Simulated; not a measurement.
# Cd_Al (0) in a 72-atom cell of AlN (P6_3mc)

Wanted: the geometry of Cd_Al at charge 0 in AlN (P6_3mc), and the states that it brings. We take a cell of 72 host atoms with 1 Al taken out and 1 Cd put in.

Method: plane-wave PAW DFT, r2SCAN; relaxation and single points of a defect supercell.

## 1. The structure

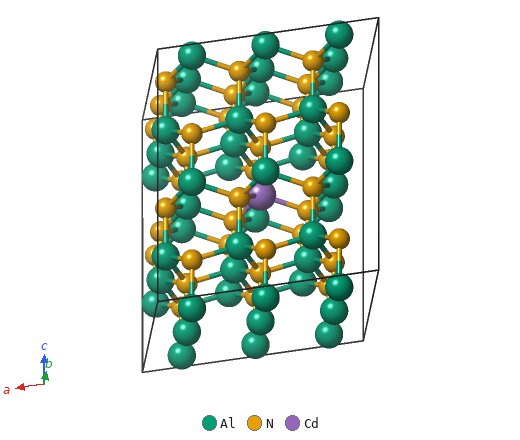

The starting structure, seen from a free direction (aluminium teal, nitrogen orange, cadmium purple). Some periodic images of atoms are drawn too.

The cell holds 72 atoms: 35 Al, 36 N and 1 Cd. Cell: a = 9.320 Å, b = 9.320 Å, c = 9.956 Å, α = 90.0°, β = 90.0°, γ = 120.0°. It derives from AlN (space group P6_3mc). Nearest the centre at fractional (0.444, 0.556, 0.500): Cd34 at 0.00 Å, N11 at 1.89 Å, N43 at 1.89 Å, N35 at 1.89 Å, N40 at 1.90 Å, Al9 at 3.07 Å, Al13 at 3.07 Å, Al41 at 3.07 Å.

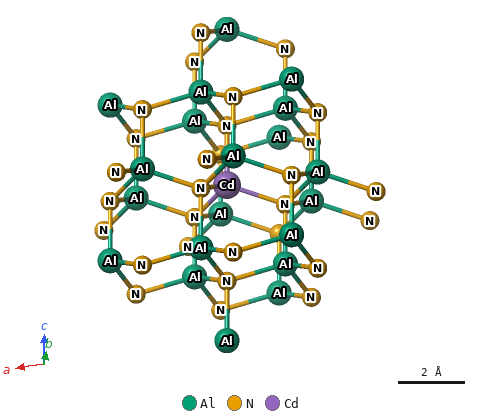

The atoms within 5 Å of the centre.

Coordinates:

```xyz
72
Lattice="9.3196 0.0000 0.0000 -4.6598 8.0710 0.0000 0.0000 0.0000 9.9565" Properties=species:S:1:pos:R:3 pbc="T T T"
Al    1.5533    0.8968    2.4852
Al    0.0000    1.7936    4.9743
N     1.5533    0.8968    4.3848
N     0.0000    1.7936    1.8957
Al    1.5533    0.8968    7.4634
Al    0.0000    1.7936    9.9525
N     1.5533    0.8968    9.3631
N     0.0000    1.7936    6.8739
Al    0.0000    3.5871    2.4852
Al   -1.5533    4.4839    4.9743
N     0.0000    3.5871    4.3848
N    -1.5533    4.4839    1.8957
Al    0.0000    3.5871    7.4634
Al   -1.5533    4.4839    9.9525
N     0.0000    3.5871    9.3631
N    -1.5533    4.4839    6.8739
Al   -1.5533    6.2774    2.4852
Al   -3.1065    7.1742    4.9743
N    -1.5533    6.2774    4.3848
N    -3.1065    7.1742    1.8957
Al   -1.5533    6.2774    7.4634
Al   -3.1065    7.1742    9.9525
N    -1.5533    6.2774    9.3631
N    -3.1065    7.1742    6.8739
Al    4.6598    0.8968    2.4852
Al    3.1065    1.7936    4.9743
N     4.6598    0.8968    4.3848
N     3.1065    1.7936    1.8957
Al    4.6598    0.8968    7.4634
Al    3.1065    1.7936    9.9525
N     4.6598    0.8968    9.3631
N     3.1065    1.7936    6.8739
Al    3.1065    3.5871    2.4852
Cd    1.5533    4.4839    4.9743
N     3.1065    3.5871    4.3848
N     1.5533    4.4839    1.8957
Al    3.1065    3.5871    7.4634
Al    1.5533    4.4839    9.9525
N     3.1065    3.5871    9.3631
N     1.5533    4.4839    6.8739
Al    1.5533    6.2774    2.4852
Al    0.0000    7.1742    4.9743
N     1.5533    6.2774    4.3848
N     0.0000    7.1742    1.8957
Al    1.5533    6.2774    7.4634
Al    0.0000    7.1742    9.9525
N     1.5533    6.2774    9.3631
N     0.0000    7.1742    6.8739
Al    7.7663    0.8968    2.4852
Al    6.2130    1.7936    4.9743
N     7.7663    0.8968    4.3848
N     6.2130    1.7936    1.8957
Al    7.7663    0.8968    7.4634
Al    6.2130    1.7936    9.9525
N     7.7663    0.8968    9.3631
N     6.2130    1.7936    6.8739
Al    6.2130    3.5871    2.4852
Al    4.6598    4.4839    4.9743
N     6.2130    3.5871    4.3848
N     4.6598    4.4839    1.8957
Al    6.2130    3.5871    7.4634
Al    4.6598    4.4839    9.9525
N     6.2130    3.5871    9.3631
N     4.6598    4.4839    6.8739
Al    4.6598    6.2774    2.4852
Al    3.1065    7.1742    4.9743
N     4.6598    6.2774    4.3848
N     3.1065    7.1742    1.8957
Al    4.6598    6.2774    7.4634
Al    3.1065    7.1742    9.9525
N     4.6598    6.2774    9.3631
N     3.1065    7.1742    6.8739
```

Screening for the image-charge correction: ε∞ = (4.49, 4.49, 4.72), ε0 = (8.15, 8.15, 9.65), computed on the host (DFPT, PBEsol, on the r2SCAN cell), and a cell off the functional's own equilibrium shifts the ionic part.

The cell's shortest repeat is 9.3 Å.

The run is spin-polarised, with the moment locked to 1 μB.

## 2. Relaxation, r2SCAN

Each atom starts 0.05 Å or so off its site in a random direction: a symmetric start keeps its symmetry, and would miss off-centre moves and Jahn–Teller distortions. Forces are taken at one point at (¼, ¼, ¼). The electron count is odd, so at least one spin is unpaired; this run locks the moment at 1 μB.

File q0_M1.relax/input.yaml:

```yaml
crystal:
  lattice:
    - [3.10652185, 3.0e-08, 0.0]
    - [-1.55326095, 2.69032682, 0.0]
    - [0.0, 0.0, 4.97823886]
  atoms:
    - { symbol: Al, position: [0.66666667, 0.33333333, 0.49920333] }
    - { symbol: Al, position: [0.33333333, 0.66666667, 0.99920333] }
    - { symbol: "N", position: [0.66666667, 0.33333333, 0.88079667] }
    - { symbol: "N", position: [0.33333333, 0.66666667, 0.38079667] }
  supercell: [3, 3, 2]
  defects: [{ substitution: { at: 33, symbol: Cd } }]
basis:
  ecutwfc: 500
  xc_grid: 2
hamiltonian:
  xc: r2scan
  pseudopotentials: { kind: paw, paw: { folder: soft_1 } }
kpoints:
  mp_grid: { grid: [1, 1, 1], shift: [0.25, 0.25, 0.25] }
magnetization:
  spin_polarized: true
  initial_magnetization: 1
  spin_locking: { lock_magnetization: hard }
scf:
  occupations: { method: fixed }
  max_iter: 100
output:
  forces: true
  charged_corrections: { epsilon: [4.49, 4.49, 4.72], static_epsilon: [8.15, 8.15, 9.65] }
relax:
  f_tol: 0.02
  max_steps: 80
  random_displacement: { amplitude: 0.05, seed: 2453 }
checkpoint:
  write: "../q0_M1.relax.run"
  compress: false
  write_wavefunctions: true
  write_every: 100000
```

Started as:

```console
$ dft run input.yaml --threads 4 --pin off --max-ram 7536MiB --backend cpu --events-out ev --progress --plain --runs-dir out
```

Numbers of over 12 decimals in the logs are rounded to 6 here.

Output:

```text
[... repeated set-up lines and file paths are left out, and long positions are rounded to six places ...]
Warning: This run holds its total moment fixed (magnetization.spin_locking.lock_magnetization: hard) and mixes its density by anderson or broyden (scf.mixing.algorithm, typed or taken by auto). [...]
Engine: dft, aarch64-unknown-linux-gnu
Pseudopotentials: kind: paw
Pseudopotential: Al, paw, valence charge 3, recommended cutoff 500 eV (meta_gga), soft_1/Al.paw
Pseudopotential: N, paw, valence charge 5, recommended cutoff 500 eV (meta_gga), soft_1/N.paw
Pseudopotential: Cd, paw, valence charge 20, recommended cutoff 500 eV (meta_gga), soft_1/Cd.paw
Functional definition: r2SCAN
  parameter k0 = 0.174
  parameter k1 = 0.065
  parameter a1 = 4.9479
  exchange = r2scan_x(k0 = k0, k1 = k1, a1 = a1)
  correlation = r2scan_c
Crystal: 72 atoms, lattice volume = 748.907 Å³
Basis set: ecut = 500 eV, 18913 PW (Γ), exchange–correlation on 144×144×150 points (8 copies of the dense FFT grid, shifted against one another)
Bands: 225, of which v1, the nominal top of the filled ones, is band 153 counted from 1 (152 counted from 0)
Symmetry: 1 space group operations
k-points: 1
Non-local potential: Al, projectors of the file, l = 0: 2, l = 1: 2, l = 2: 1
Non-local potential: N, projectors of the file, l = 0: 2, l = 1: 2, l = 2: 1
Non-local potential: Cd, projectors of the file, l = 0: 3, l = 1: 2, l = 2: 2, l = 3: 1
PAW form: soft (Blöchl's): semilocal exchange-correlation on the pseudo side does not see the compensation charge
PAW frozen core: Al, regenerated for the run's functional (the file was generated under x = pbe(κ = 0.804, μ = 0.219515), c = pbe(β = 0.066725))
PAW frozen core: N, regenerated for the run's functional (the file was generated under x = pbe(κ = 0.804, μ = 0.219515), c = pbe(β = 0.066725))
PAW frozen core: Cd, regenerated for the run's functional (the file was generated under x = pbe(κ = 0.804, μ = 0.219515), c = pbe(β = 0.066725))
PAW one-centre angular grid: Al, 302 points (default); XC on 160 Gauss nodes
PAW one-centre angular grid: N, 302 points (default); XC on 160 Gauss nodes
PAW one-centre angular grid: Cd, 590 points (default); XC on 160 Gauss nodes
Initial density: superposition of atomic densities (chi_scale 0.1, normalization cell, long waves kept (reshape's long-wave potential 0.44 eV rms))
Starting moments: Σ|m| = 1 μB on 72 of 72 sites
Initial wavefunctions: pseudopotential atomic-orbital guess
Functional: x = r2scan, c = r2scan; τ floored in thin density (d = 2e-4 eV/Å³)
SCF iter   1: F=—  HF=-41180.429102 eV  |F-HF|=—  |Δ(HF+E_count)|=         —  Δρ=6.77e-2 (↑6.77e-2 ↓6.64e-2)  dr2=1.72e2  dr2_τ=4.75e0  dr2_m=2.10e-2  M=1.000 μB ∫|m|=1.002 μB  β_m=1.20  ethr=3.10e-3  ⟨swp⟩=5.0  Hψ=1444  notcnv=0  defer=134
preconditioner: auto → Resta (q_TF=auto, 2.349 Å⁻¹)  ε∞=3.3  [insulator: Δε(μ)=0.086 eV  Ē_g=15.358 eV  n_scr=162 (ndim 8)  ℏωp=23.4 eV  f_vac=0.000  ε∞_Penn≈3.3]
spin=Collinear: Resta preconditioning applied to the charge; magnetization (m = ρ↑ − ρ↓) channel mixes plain (no charge-response kernel on spin).
SCF iter   2: F=—  HF=-41146.538773 eV  |F-HF|=—  |Δ(HF+E_count)|=    3.39e1  Δρ=3.57e-2 (↑3.50e-2 ↓3.57e-2)  dr2=4.65e1  dr2_τ=3.91e-1  dr2_m=1.46e-1  M=1.000 μB ∫|m|=1.206 μB  β_m=1.20  ethr=3.10e-3  ⟨swp⟩=3.0  Hψ=788  notcnv=0  defer=140  κ⁻¹=1.0e0(r=1)
SCF iter   3: F=—  HF=-41141.777731 eV  |F-HF|=—  |Δ(HF+E_count)|=    4.76e0  Δρ=1.81e-2 (↑1.81e-2 ↓1.77e-2)  dr2=6.18e0  dr2_τ=7.95e-2  dr2_m=5.82e-2  M=1.000 μB ∫|m|=1.249 μB  β_m=1.20  ethr=3.10e-3  ⟨swp⟩=2.5  Hψ=700  notcnv=0  defer=139  κ⁻¹=7.9e-2(r=2)
SCF iter   4: F=—  HF=-41142.606169 eV  |F-HF|=—  |Δ(HF+E_count)|=   8.28e-1  Δρ=1.22e-2 (↑1.21e-2 ↓1.22e-2)  dr2=2.24e0  dr2_τ=3.27e-2  dr2_m=6.47e-3  M=1.000 μB ∫|m|=1.173 μB  β_m=1.20  ethr=2.03e-3  ⟨swp⟩=2.5  Hψ=547  notcnv=0  defer=138  κ⁻¹=8.2e-3(r=3)
SCF iter   5: F=—  HF=-41142.774693 eV  |F-HF|=—  |Δ(HF+E_count)|=   1.69e-1  Δρ=3.57e-3 (↑3.57e-3 ↓3.52e-3)  dr2=1.88e-1  dr2_τ=5.04e-3  dr2_m=9.84e-3  M=1.000 μB ∫|m|=1.176 μB  β_m=1.20  ethr=7.35e-4  ⟨swp⟩=2.0  Hψ=395  notcnv=0  defer=139  κ⁻¹=2.7e-3(r=4)
SCF iter   6: F=—  HF=-41142.828413 eV  |F-HF|=—  |Δ(HF+E_count)|=   5.37e-2  Δρ=1.18e-3 (↑1.10e-3 ↓1.18e-3)  dr2=2.01e-2  dr2_τ=5.41e-4  dr2_m=1.43e-3  M=1.000 μB ∫|m|=1.153 μB  β_m=1.20  ethr=6.16e-5  ⟨swp⟩=2.0  Hψ=579  notcnv=0  defer=141  κ⁻¹=4.3e-4(r=5)
SCF iter   7: F=—  HF=-41142.832069 eV  |F-HF|=—  |Δ(HF+E_count)|=   3.66e-3  Δρ=7.35e-4 (↑7.06e-4 ↓7.35e-4)  dr2=8.28e-3  dr2_τ=1.69e-4  dr2_m=8.30e-5  M=1.000 μB ∫|m|=1.151 μB  β_m=1.20  ethr=6.58e-6  ⟨swp⟩=2.0  Hψ=599  notcnv=0  defer=141  κ⁻¹=5.7e-5(r=6)
SCF iter   8: F=—  HF=-41142.832732 eV  |F-HF|=—  |Δ(HF+E_count)|=   6.64e-4  Δρ=3.73e-4 (↑3.48e-4 ↓3.73e-4)  dr2=1.98e-3  dr2_τ=3.96e-5  dr2_m=4.78e-5  M=1.000 μB ∫|m|=1.152 μB  β_m=1.20  ethr=2.72e-6  ⟨swp⟩=2.5  Hψ=754  notcnv=0  defer=141  κ⁻¹=7.4e-6(r=7)
SCF iter   9: F=—  HF=-41142.833197 eV  |F-HF|=—  |Δ(HF+E_count)|=   4.65e-4  Δρ=1.60e-4 (↑1.43e-4 ↓1.60e-4)  dr2=4.24e-4  dr2_τ=6.54e-6  dr2_m=7.89e-6  M=1.000 μB ∫|m|=1.151 μB  β_m=1.20  ethr=6.50e-7  ⟨swp⟩=2.5  Hψ=619  notcnv=0  defer=141  κ⁻¹=3.0e-6(r=8)
SCF iter  10: F=—  HF=-41142.833336 eV  |F-HF|=—  |Δ(HF+E_count)|=   1.39e-4  Δρ=4.21e-5 (↑4.21e-5 ↓4.02e-5)  dr2=4.03e-5  dr2_τ=5.90e-7  dr2_m=1.48e-6  M=1.000 μB ∫|m|=1.151 μB  β_m=1.20  ethr=1.39e-7  ⟨swp⟩=2.0  Hψ=573  notcnv=0  defer=141  κ⁻¹=1.1e-6(r=8)
SCF iter  11: F=—  HF=-41142.833337 eV  |F-HF|=—  |Δ(HF+E_count)|=   7.94e-7  Δρ=2.69e-5 (↑2.56e-5 ↓2.69e-5)  dr2=1.55e-5  dr2_τ=2.41e-7  dr2_m=1.42e-7  M=1.000 μB ∫|m|=1.151 μB  β_m=1.20  ethr=3.28e-9  ⟨swp⟩=3.0  Hψ=1068  notcnv=0  κ⁻¹=2.7e-6(r=8)
SCF iter  12: F=—  HF=-41142.833331 eV  |F-HF|=—  |Δ(HF+E_count)|=   5.72e-6  Δρ=1.15e-5 (↑1.14e-5 ↓1.15e-5)  dr2=1.76e-6  dr2_τ=5.94e-8  dr2_m=9.64e-8  M=1.000 μB ∫|m|=1.151 μB  β_m=1.20  ethr=3.28e-9  ⟨swp⟩=3.0  Hψ=1060  notcnv=0  κ⁻¹=1.2e-6(r=8)
SCF iter  13: F=-41142.833331 eV  HF=-41142.833331 eV  |F-HF|=2.50e-8  |Δ(HF+E_count)|=   4.87e-9  Δρ=6.11e-6 (↑5.70e-6 ↓6.11e-6)  dr2=4.51e-7  dr2_τ=1.47e-8  dr2_m=2.78e-8  M=1.000 μB ∫|m|=1.151 μB  ethr=5.76e-10  ⟨swp⟩=2.5  Hψ=765  notcnv=0
SCF 1 converged in 13 iterations: F = -41142.833331 eV  dr2 = 4.51e-7
  greatest PAW one-centre occupation: 1.002 electrons in one spin orbital (limit 2), on the Cd atom at site 33 (counted from 0), in its partial waves of l = 0
relax step   1: F+E_penalty+E_count = -41142.83333110 eV  Δ(F+E_penalty+E_count) = +0.000e0 eV  max|allowed force component| = 7.787e0 eV/Å  Δτ_max = 0.0000 Å  (13 SCF iters, dr2 threshold 1.00e-5 eV, accepted)
[... the SCF cycles and remarks between the steps are left out from here to the last step ...]
relax step   2: F+E_penalty+E_count = -41146.77522681 eV  Δ(F+E_penalty+E_count) = -3.942e0 eV  max|allowed force component| = 2.180e0 eV/Å  Δτ_max = 0.1833 Å  (9 SCF iters, dr2 threshold 1.00e-4 eV, accepted)
relax step   3: F+E_penalty+E_count = -41147.57234872 eV  Δ(F+E_penalty+E_count) = -7.971e-1 eV  max|allowed force component| = 1.213e0 eV/Å  Δτ_max = 0.2000 Å  (8 SCF iters, dr2 threshold 1.00e-4 eV, accepted)
relax step   4: F+E_penalty+E_count = -41147.70646350 eV  Δ(F+E_penalty+E_count) = -1.341e-1 eV  max|allowed force component| = 4.551e-1 eV/Å  Δτ_max = 0.2000 Å  (12 SCF iters, dr2 threshold 1.00e-4 eV, accepted)
relax step   5: F+E_penalty+E_count = -41147.73068140 eV  Δ(F+E_penalty+E_count) = -2.422e-2 eV  max|allowed force component| = 8.605e-2 eV/Å  Δτ_max = 0.0466 Å  (9 SCF iters, dr2 threshold 2.92e-5 eV, accepted)
relax step   6: F+E_penalty+E_count = -41147.73306840 eV  Δ(F+E_penalty+E_count) = -2.387e-3 eV  max|allowed force component| = 1.442e-2 eV/Å  Δτ_max = 0.0061 Å  (9 SCF iters, dr2 threshold 4.63e-7 eV, accepted)
iter 1 solved again at ethr=3.96e-12 eV; its pass at ethr=3.10e-3 eV (dr2=1.21e-8 eV) is discarded
SCF iter   1: F=—  HF=-41147.733068 eV  |F-HF|=—  |Δ(HF+E_count)|=         —  Δρ=8.99e-7 (↑8.52e-7 ↓8.99e-7)  dr2=1.21e-8  dr2_τ=2.26e-10  dr2_m=4.40e-10  M=1.000 μB ∫|m|=1.191 μB  β_m=1.20  ethr=3.96e-12  ⟨swp⟩=2.0  Hψ=1036  notcnv=0  defer=132
SCF iter   2: F=-41147.733068 eV  HF=-41147.733068 eV  |F-HF|=4.61e-9  |Δ(HF+E_count)|=   4.79e-9  Δρ=6.35e-7 (↑6.12e-7 ↓6.35e-7)  dr2=6.90e-9  dr2_τ=8.12e-11  dr2_m=3.45e-11  M=1.000 μB ∫|m|=1.191 μB  ethr=3.96e-12  ⟨swp⟩=2.0  Hψ=763  notcnv=0
SCF 7 converged in 2 iterations: F = -41147.733068 eV  dr2 = 6.90e-9
relax step   7: F+E_penalty+E_count = -41147.73306840 eV  Δ(F+E_penalty+E_count) = -1.077e-9 eV  max|allowed force component| = 1.442e-2 eV/Å  Δτ_max = 0.0000 Å  (2 SCF iters, accepted)
NSCF: frozen V_eff on 1 k-points
the band table was solved once a step of the walk had ended and its energy, with any forces and stress, was formed, with the checks that follow a solve (2392 applications of the Hamiltonian). They found nothing against the state; [...]
iter 1 solved again at ethr=2.25e-12 eV; its pass at ethr=3.10e-3 eV (dr2=6.87e-9 eV) is discarded
SCF iter   1: F=—  HF=-41147.733068 eV  |F-HF|=—  |Δ(HF+E_count)|=         —  Δρ=6.35e-7 (↑6.11e-7 ↓6.35e-7)  dr2=6.87e-9  dr2_τ=8.13e-11  dr2_m=3.55e-11  M=1.000 μB ∫|m|=1.191 μB  β_m=1.20  ethr=2.25e-12  ⟨swp⟩=3.0  Hψ=1549  notcnv=0
SCF iter   2: F=-41147.733068 eV  HF=-41147.733068 eV  |F-HF|=3.00e-9  |Δ(HF+E_count)|=   2.29e-9  Δρ=4.64e-7 (↑4.62e-7 ↓4.64e-7)  dr2=3.88e-9  dr2_τ=4.37e-11  dr2_m=1.52e-12  M=1.000 μB ∫|m|=1.191 μB  ethr=2.25e-12  ⟨swp⟩=2.0  Hψ=763  notcnv=0
SCF 8 converged in 2 iterations: F = -41147.733068 eV  dr2 = 3.88e-9
NSCF: frozen V_eff on 1 k-points
the band table was solved once a step of the walk had ended and its energy, with any forces and stress, was formed, with the checks that follow a solve (1623 applications of the Hamiltonian). They found nothing against the state; [...]
SCF converged after 2 iterations
Stability not checked: this state was not tested for a lower state beside it, because the mixer in use, unlike msr1, does not test its closes by its own steps (another_mixer; see scf.mixing.algorithm and scf.lower_state_search)
Magnetization: 1.0000 μB (153.0000 up, 152.0000 down)
Absolute magnetization: 1.1963 μB (∫|ρ↑−ρ↓|, with the PAW one-centre terms)
Spin contamination: 0.0059 ħ² per cell (⟨S²⟩ above its minimum at these occupations)
Per-site moments (μB) at R_I (Å): [(4.957845079792552e-5, 0.776740), (-0.000156599, 0.753961), (0.00170262, 0.778299), [... 69 left out ...]
Free energy (F): -41147.733068 eV
Harris-Foulkes:  -41147.733068 eV  (|F-HF|=3.00e-9)
Internal energy: -41147.733068 eV  (E = F + TS)
E sigma→0 (E₀):  -41147.733068 eV
Fermi energy:    7.516282 (↑ 7.387831, ↓ 7.516282) eV
--- Per-component energies (eV) ---
  E_band       = -42.506319
  E_kinetic    = 6104.437702
  E_local      = -12443.435921  (includes V_loc(G=0)·N_el)
  E_nonlocal   = 1686.616442
  E_hartree    = 5131.658988
  E_xc         = -3582.996923
  E_vxc        = -4432.810804  (∫ρ·V_xc dr)
  E_paw        = -25426.072198  (= ΣΔE_a)
  E_vpaw       = -1460.501053  (= ΣTr[D̂ρ^β])
  E_aug_tail   = 0.000366  (compensation charges beyond the density's cutoff)
  E_vtau       = 239.869015  (kinetic-family band-sum trace: ∫τ·v_τ [+ j·A + Jᵃ·Aᵃ] dr)
  E_ewald      = -12614.208644
  E_core_change = -3.732881  (= ΣΔE_core)
  E_smearing   = -0.000000  (= −TS)
  E_closure    = 0.000000  (closes the sum)
  Σ components = -41147.733068   (vs F -41147.733068, Δ=0.00e0)
--- Forces (eV/Å), atoms counted from 1 ---
  atom   1  Al     0.00441476     0.00427518     0.00345409
  atom   2  Al     0.00670693     0.00210154     0.00146606
  [... 6 atoms left out ...]
  atom   9  Al     0.00702329     0.00511189    -0.01467266
  [... 1 atom left out ...]
  atom  11  N     -0.00629628    -0.00431652     0.00962149
  [... 1 atom left out ...]
  atom  13  Al     0.00324353    -0.00028373     0.00411789
  [... 20 atoms left out ...]
  atom  34  Cd    -0.00298589    -0.00465825     0.00568710
  atom  35  N     -0.00276168     0.00431623    -0.00243956
  [... 1 atom left out ...]
  atom  37  Al     0.00293882    -0.00246004    -0.00189136
  [... 2 atoms left out ...]
  atom  40  N     -0.01357791    -0.00004819    -0.00842263
  atom  41  Al    -0.00337022    -0.00182989    -0.00329482
  [... 1 atom left out ...]
  atom  43  N      0.00279204     0.00257241     0.00020139
  [... 1 atom left out ...]
  atom  45  Al     0.00062230    -0.00007504     0.00246726
  [... 27 atoms left out ...]
  max |Σ_I F_I| component: 1.81e-2 eV/Å
--- Band table (eV) ---
  k-point 0 ↑: bands = ["-96.0344", "-56.3125", "-56.1410", "-56.1306", [... 217 left out ...] "18.0761", "18.2294", "18.2733", "18.3637"]
  k-point 0 ↓: bands = ["-95.9555", "-56.1906", "-56.0844", "-56.0807", [... 217 left out ...] "18.0898", "18.2608", "18.3056", "18.3766"]
--- Relaxed structure (7 steps of the walk, 7 accepted, 0 SCFs on fresh bases) ---
  F+E_penalty+E_count = -41147.73306840 eV   max|allowed force component| = 1.442e-2 eV/Å
  atoms:
    - { symbol: Al, position: [0.222527, 0.110903, 0.249710] }
    - { symbol: Al, position: [0.108125, 0.219238, 0.499510] }
    [... 6 atoms left out ...]
    - { symbol: Al, position: [0.218242, 0.442091, 0.247686] }
    [... 1 atom left out ...]
    - { symbol: N, position: [0.192831, 0.429250, 0.433498] }
    [... 1 atom left out ...]
    - { symbol: Al, position: [0.216158, 0.441081, 0.753239] }
    [... 20 atoms left out ...]
    - { symbol: Cd, position: [0.444341, 0.556103, 0.495519] }
    - { symbol: N, position: [0.569989, 0.430215, 0.433893] }
    [... 1 atom left out ...]
    - { symbol: Al, position: [0.559364, 0.441069, 0.753560] }
    [... 2 atoms left out ...]
    - { symbol: N, position: [0.445407, 0.555498, 0.717672] }
    - { symbol: Al, position: [0.558087, 0.781874, 0.247567] }
    [... 1 atom left out ...]
    - { symbol: N, position: [0.571158, 0.807737, 0.433690] }
    [... 1 atom left out ...]
    - { symbol: Al, position: [0.559467, 0.784424, 0.753457] }
    [... 27 atoms left out ...]
```

The job ended after 4.4 min (4 threads of Arm Neoverse V1, shared host; peak memory 2.8 GiB; 17 min of CPU time).

[end of part 1 of 2]

[Logs are printed without paths, hosts, clocks, repeated set-up lines and the standing remarks that a program may print on its own settings, such as how far it seeks lower states.]

[Hosts, paths, dates, database ids (printed as entryN), source tags and the programs' standing remarks are cut or masked in the printed files.]

[A defect's name tells the site on which it was built; relaxed atoms can leave that site.]

[For some hosts the program warned that the k-mesh of the response run may be too coarse for force constants and the static dielectric constant; such warnings are not shown here.]
